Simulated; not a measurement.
# SiO2 (P3_121): Cu_i (void), q = +1, part 2 of 2

Aim: the structure, spin and electronic states of Cu_i (void) in SiO2 (P3_121) with charge +1. The model is a cell of 72 host atoms with 1 Cu put in.

Plane-wave PAW DFT, r2SCAN; relaxation and single points of a defect supercell at fixed charge in a uniform background.

So far: The structure; Relaxation, r2SCAN.

## Step 2: Relaxation, r2SCAN (continued)

Level of this step: plane-wave PAW DFT, r2SCAN; relaxation of all atoms of a defect supercell at fixed charge in a uniform background; PAW set soft_1.

The steps of the relaxation:

| step | energy less that of the first step (eV) | largest force component (eV/Å) |
| --- | --- | --- |
| 1 | 0.0000 | 4.6424 |
| 2 | -2.1556 | 3.0189 |
| 3 | -3.6212 | 0.9756 |
| 4 | -3.8836 | 0.2718 |
| 5 | -3.9586 | 0.2365 |
| 6 | -4.0095 | 0.3785 |
| 7 | -4.0968 | 0.2212 |
| 8 | -4.1760 | 0.1283 |
| 9 | -4.2087 | 0.2129 |
| 10 | -4.2198 | 0.0355 |
| 11 | -4.2205 | 0.0143 |

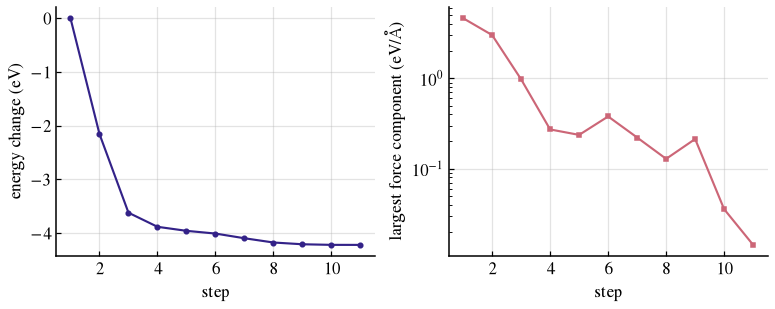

Energy and largest force along the relaxation.

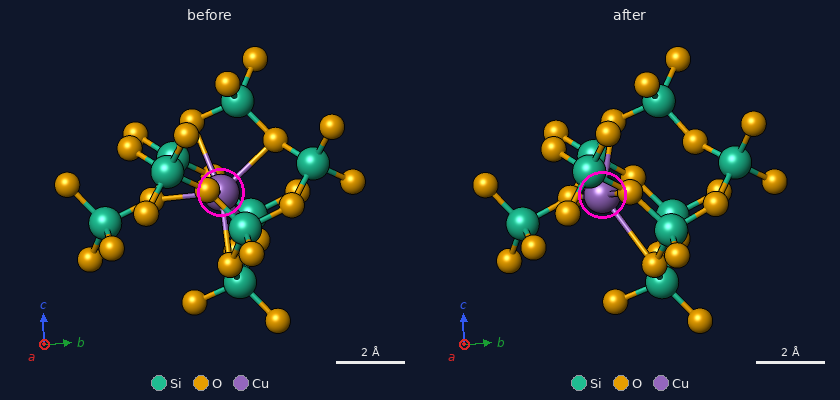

Before and after: the atoms that start within 5 Å of the centre. Cu73, which moves most, is ringed if it is among them.

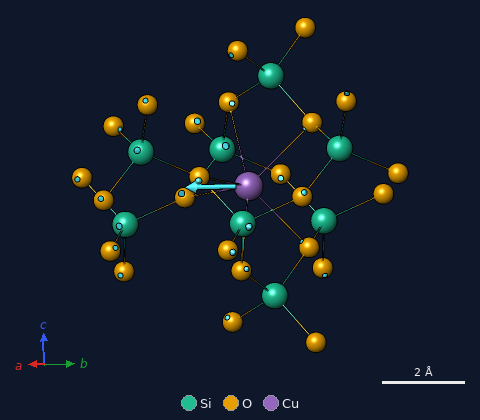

Displacements in the relaxation from the typed sites near the centre, scaled, the mean shift taken out; the longest in the cell stands for 1.35 Å.

The atoms that moved most (Å, from the sites as typed, ahead of the random displacement, the mean shift of all atoms taken out):

```csv
atom,dx,dy,dz,length
Cu73,0.677,-1.172,-0.001,1.354
Si1,0.102,0.131,-0.040,0.171
Si39,-0.163,-0.024,0.039,0.169
O18,0.090,0.115,-0.030,0.149
O60,-0.142,-0.023,0.029,0.147
O7,0.129,0.045,-0.052,0.146
O59,-0.102,-0.090,0.052,0.145
Si55,-0.087,-0.111,-0.020,0.143
```

The largest force component ends at 0.0143 eV/Å, within the tolerance of 0.02 eV/Å. The energy fell by 4.22 eV, counted from the randomly displaced start.

Neighbours of Cu73 at the end:

```
atom  distance (Å)
 O59         1.908
  O7         1.908
 O72         2.578
 O24         2.578
 O13         2.620
 O44         2.623
 Si1         2.785
Si39         2.786
 Si3         2.795
Si55         2.797
```

## Step 3: Single point

The relaxed structure is kept and the sampling changed to a 2×2×2 shifted mesh. This run also reports how far each state near the gap is spread.

The sampling is now a 2×2×2 shifted mesh.

Contents of qp1.point/input.yaml:

```yaml
crystal:
  checkpoint: "../qp1.relax.run"
  host: checkpoint
total_charge: 1
basis:
  ecutwfc: 500
  xc_grid: 2
hamiltonian:
  xc: r2scan
  pseudopotentials: { kind: paw, paw: { folder: soft_1 } }
kpoints:
  mp_grid: { grid: [2, 2, 2], shift: [0.5, 0.5, 0.5] }
scf:
  occupations: { method: fermi_dirac, width: 0.01 }
  max_iter: 60
output:
  forces: true
  eigenvalues: true
  charged_corrections:
    epsilon: [2.49, 2.49, 2.52]
    static_epsilon: [4.64, 4.64, 4.86]
    defect_position: [1.0, 0.173454, 0.083333]
  eigenstates: { localisation: true }
  populations: true
  band_densities: [{ bands: [v1, v1] }, { bands: [c1, c1] }]
  write_density: true
  write_potential: true
  volumetric_format: npy
checkpoint:
  read: "../qp1.relax.run"
  write: "../qp1.point.run"
  compress: false
  write_wavefunctions: false
  write_every: 100000
```

On the command line:

```bash
dft run input.yaml --threads 4 --pin off --max-ram 15073MiB --backend cpu --events-out ev --progress --plain --runs-dir out
```

Numbers of over 12 decimals in the logs are rounded to 6 here.

The program printed:

```text
[...]
crystal.checkpoint: the structure is that of <dir>, a `relax` run, at its step 11: its result, under r2scan at a charge of 1 e; 73 atoms read, 0 with a starting moment; crystal.structure_sha256 for this input is
[...]
Crystal: 73 atoms, lattice volume = 908.797 Å³
Basis set: ecut = 500 eV, 23025 PW (Γ), exchange–correlation on 144×144×160 points (8 copies of the dense FFT grid, shifted against one another)
Bands: 274, of which v1, the nominal top of the filled ones, is band 201 counted from 1 (200 counted from 0)
Symmetry: 1 space group operations
[...]
k-points: 4 of 8 (time reversal used)
[...]
Stability of the state it starts from, as read at its close in the unpolarized treatment: not read negative (Ritz values of 1 − χ₀K, real part plus size of imaginary part, from 0.95 to 1.4, by its mixing steps under no symmetry)
[...]
SCF iter   5: F=-49357.137876 eV  HF=-49357.137876 eV  |F-HF|=8.24e-9  |Δ(HF+E_count)|=   1.21e-8  Δρ=1.74e-6  dr2=2.48e-8  dr2_τ=8.70e-10  ethr=2.49e-11  ⟨swp⟩=14.2  Hψ=7506  notcnv=0
SCF 1 converged in 5 iterations: F = -49357.137876 eV  dr2 = 2.48e-8
[...]
SCF converged after 5 iterations
Free energy (F): -49357.137876 eV
[...]
Internal energy: -49357.137876 eV  (E = F + TS)
E sigma→0 (E₀):  -49357.137876 eV
Fermi energy:    6.832923 eV
[...]
--- Forces (eV/Å), atoms counted from 1 ---
  atom   1  Si    -0.00770696    -0.00701586     0.00096434
  atom   2  Si     0.00038221     0.00282086    -0.00108505
  [... 3 atoms left out ...]
  atom   6  O     -0.00328245     0.00578235    -0.00197972
  atom   7  O     -0.00498069     0.00098349    -0.00630944
  [... 3 atoms left out ...]
  atom  11  Si    -0.00602913    -0.00090614    -0.00131324
  [... 1 atom left out ...]
  atom  13  O      0.00596228     0.00067927     0.00439067
  [... 25 atoms left out ...]
  atom  39  Si     0.00983954     0.00065268    -0.00112131
  [... 4 atoms left out ...]
  atom  44  O      0.00299620     0.00004514     0.00105907
  [... 9 atoms left out ...]
  atom  54  O      0.00174526     0.00094742     0.00203288
  [... 4 atoms left out ...]
  atom  59  O     -0.00015365     0.00354225     0.00485438
  [... 13 atoms left out ...]
  atom  73  Cu     0.00356182    -0.00870620    -0.00098572
  max |Σ_I F_I| component: 1.32e-3 eV/Å
[...]
F Makov-Payne    = n/a  (the rows are of the electrons' constant alone; dft place-levels tells what screens the charge)
[...]
--- Band table (eV) ---
[...]
[... further k-points left out ...]
--- Löwdin populations: 73 sites ---
  site symbol       q [e]
     0     Si      2.2214
     1     Si      2.2090
  [... 3 atoms left out ...]
     5      O      6.7887
     6      O      6.7967
  [... 3 atoms left out ...]
    10     Si      2.2090
  [... 1 atom left out ...]
    12      O      6.7924
  [... 25 atoms left out ...]
    38     Si      2.2214
  [... 4 atoms left out ...]
    43      O      6.7924
  [... 9 atoms left out ...]
    53      O      6.7886
  [... 4 atoms left out ...]
    58      O      6.7968
  [... 13 atoms left out ...]
    72     Cu     18.2371
  spilling = 0.012994 (of n_electrons = 402.000000)
--- Band densities, each state counted as filled ---
  window                                       electrons  max residual (eV)  cut levels
  bands: [v1, v1]                               2.000000             1.1e-9           0
  bands: [c1, c1]                               2.000000             2.1e-4           0
```

Wall time 2.1 min (4 threads of Arm Neoverse V1, shared host); peak memory 5.7 GiB; 8.5 min of CPU time.

The column dr2 measures how far the density is from self-consistency, as an energy; F and HF (Harris–Foulkes) agree once it is small.

Under r2SCAN at a 2×2×2 shifted mesh the largest force component on this structure is 0.02 eV/Å.

From eigenstates.tsv, first k-point; energies on the run's zero. The participation number counts the atoms that a state is spread over, of 73; bands count from 0.

```
spin  band  energy (eV)  occupation  participation  largest share on  share
both   195        2.270        2.00           24.5               O16   0.10
both   196        4.043        2.00            1.1              Cu73   0.96
both   197        4.069        2.00            1.2              Cu73   0.91
both   198        4.182        2.00            1.1              Cu73   0.94
both   199        4.238        2.00            1.2              Cu73   0.91
both   200        4.808        2.00            1.4              Cu73   0.83
both   201        9.103        0.00            9.8              Cu73   0.29
both   202        9.953        0.00           50.7              Cu73   0.07
both   203       10.345        0.00           50.9              Cu73   0.04
both   204       10.447        0.00           52.8               O13   0.04
both   205       10.956        0.00           49.6              Cu73   0.06
```

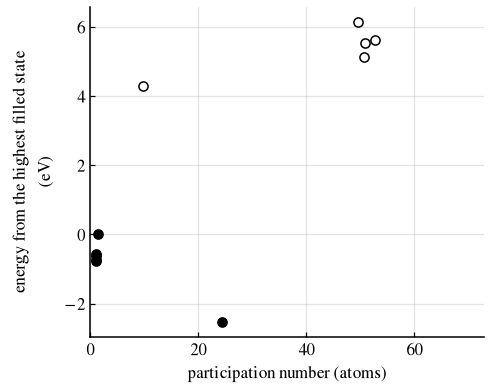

States next to the filling edge at the first k-point: energy against spread. Filled marks are occupied, open marks empty.

Under r2SCAN at the first k-point of a 2×2×2 shifted mesh, the highest filled state is spread over 1 of 73 atoms, and the lowest empty one, 4.30 eV above it, is spread over 10 of 73 atoms.

Valence electrons by atom (Löwdin), nearest atoms first, with the excess over far atoms of the same element, which can also hold differences between inequivalent host sites (the log counts sites from 0):

```csv
atom,distance from the centre (Å),electrons,excess
Cu73,1.35,18.237,-
O54,2.18,6.789,0.002
O6,2.18,6.789,0.002
O59,2.38,6.797,0.010
O7,2.38,6.797,0.010
O13,2.41,6.792,0.005
O44,2.42,6.792,0.005
Si39,2.61,2.221,0.029
```

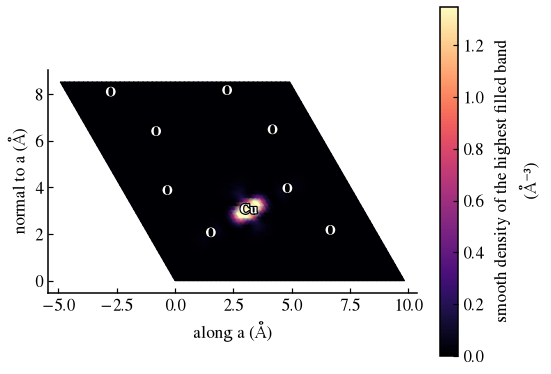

Smooth density of the highest filled band in the ab plane at fractional z = 0.083, through the centre, with atoms of O and Cu within 0.45 Å of it.

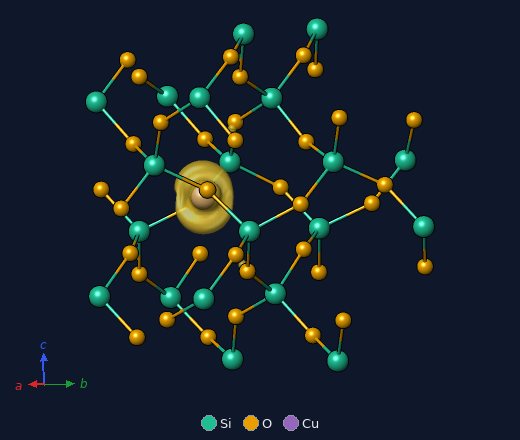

Surface of smooth density of the highest filled band = 0.12 Å⁻³, which holds about 70 % of the integral of its size. Atoms within 5.5 Å of the centre are drawn.

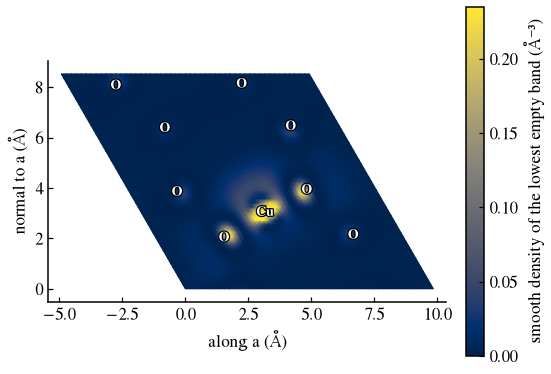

Smooth density of the lowest empty band in the ab plane at fractional z = 0.083, through the centre, with atoms of O and Cu within 0.45 Å of it.

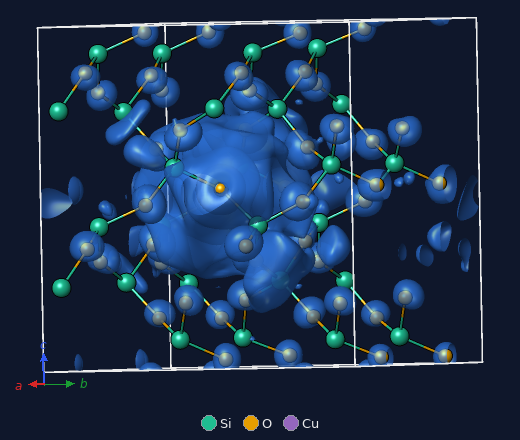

Surface of smooth density of the lowest empty band = 0.0025 Å⁻³, which holds about 70 % of the integral of its size.

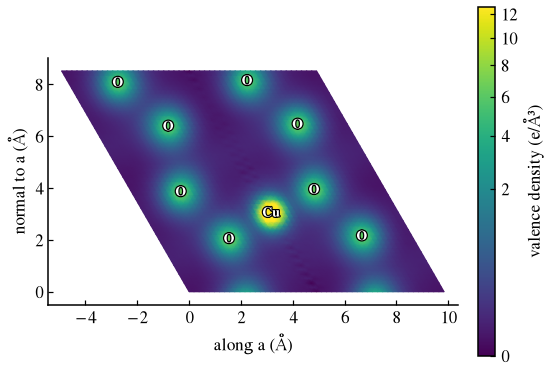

Valence density in the ab plane at fractional z = 0.083, through the centre, with atoms of O and Cu within 0.45 Å of it. It is the smooth field of the valence electrons, not physical close to the nuclei. The colour scale is stretched toward low values.

## Step 4: Outcome

```json
{
  "charge": "+1",
  "total moment": "none, the run has no spin polarisation",
  "energy gained in the first finished relaxation of this state as set up": "4.22 eV, from the start as set up",
  "largest displacement from the places given at the start": "1.35 Å",
  "neighbours of Cu73": "O 1.91, O 1.91, O 2.58, O 2.58, O 2.62, O 2.62 Å",
  "highest filled state at the first k-point": "spread over 1 of 73 atoms",
  "lowest empty state at the first k-point": "4.30 eV above it, spread over 10 of 73 atoms"
}
```

At charge +1 the cell relaxes by 4.22 eV from its start (a figure that depends in part on that start) in its first finished relaxation; after the last one (r2SCAN) atoms stand up to 1.35 Å from the places given at the start; at the first k-point the highest filled state is spread over 1 of 73 atoms and the lowest empty one lies 4.30 eV above it. The energy fell by 4.220 eV from the randomly displaced start; against the sites as typed, Cu73 ends farthest off, by 1.35 Å, once the mean shift is taken out. Cu73 ends 1.35 Å from where it was put, so the defect's name tells the start alone. Keep in mind: r2SCAN makes the gap too small and tends to spread out bound carriers.

[Logs are printed without paths, hosts, clocks, repeated set-up lines and the standing remarks that a program may print on its own settings, such as how far it seeks lower states.]

[Hosts, paths, dates, database ids (printed as entryN), source tags and the programs' standing remarks are cut or masked in the printed files.]

[A defect's name tells the site on which it was built; relaxed atoms can leave that site.]

[For some hosts the program warned that the k-mesh of the response run may be too coarse for force constants and the static dielectric constant; such warnings are not shown here.]
